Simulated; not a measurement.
# The two refractive indices of TiO₂

Anatase (TiO₂), space group I4₁/amd (No. 141), a = 3.784 Å and c = 9.515 Å. The program computed the response with PBEsol+U (U of 4 eV on Ti d), for independent particles, on a mesh of 10 × 10 × 10 k-points with the bands interpolated in between.

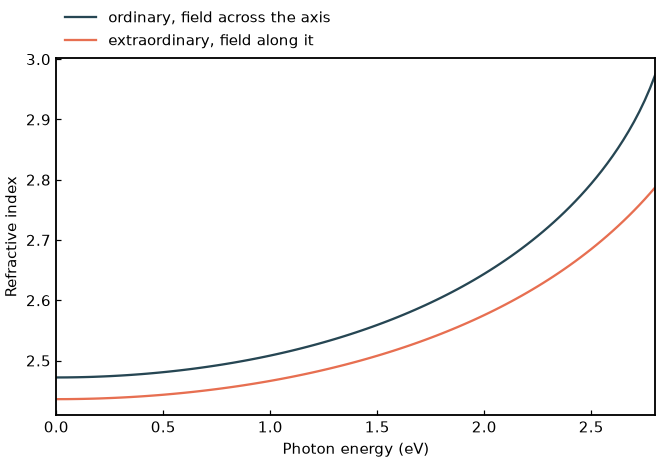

```
photon energy (eV)  ordinary  extraordinary  difference
                 0     2.472          2.436      −0.036
                 1     2.508          2.466      −0.042
                 2     2.644          2.575      −0.069
```

In this calculation the crystal is optically negative below the gap: light polarised along the optic axis sees the lower index, and the difference far below the gap is −0.036. At 2.8 eV, just below the smallest vertical gap of 2.95 eV, it is −0.187. The run leaves out local fields, which act differently on the two directions, so the difference may come out otherwise with them.

Excitons, which would raise the index near the gap, are left out. The smallest gap of all, 2.59 eV, is indirect; the weak absorption that sets in there needs phonons and is missing here. The gap depends on the value chosen for U.

Measured cost: 36 s on 4 threads of Arm Neoverse V2, shared host (SCF, optical response and bands, PBEsol+U, TiO2, 6 atoms, k-mesh 8×8×8, cutoff 420 eV, dense mesh 10×10×10).
